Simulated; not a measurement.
# NiHO₂: which moments are parallel?

NiHO₂, monoclinic, space group Cm (No. 8). Collinear spins, PBEsol+U. Arrows show the moments; their direction in space is only a way to draw them. Other atoms are drawn small. Thin lines mark a cell that repeats in the calculation.

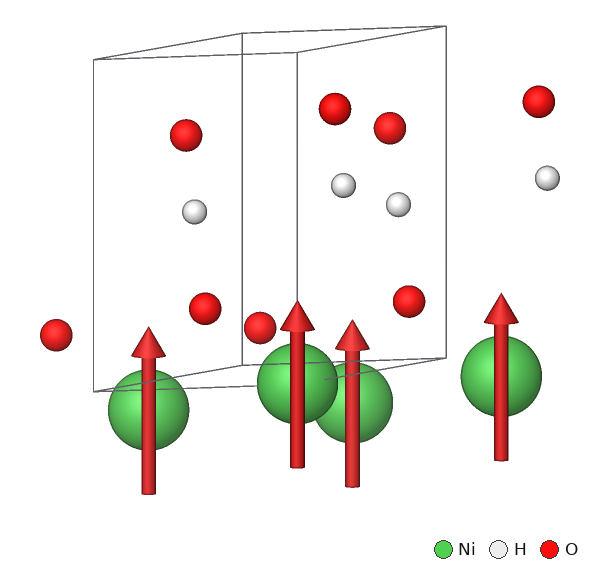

The Ni atoms carry 1.33 μB each, as the program attributes them to the atoms. Weaker moments, up to 0.18 μB on O, have no arrow. The cell that ran holds one such atom, so the moments of all Ni atoms are parallel by construction. Whether this order is the lowest in energy takes runs of other orders to tell.

Measured cost: 54 s on 2 threads of Arm Neoverse V1, shared host (SCF, PBEsol+U, spin-polarised, NiHO2, 4 atoms, k-mesh 12×12×6, cutoff 420 eV).
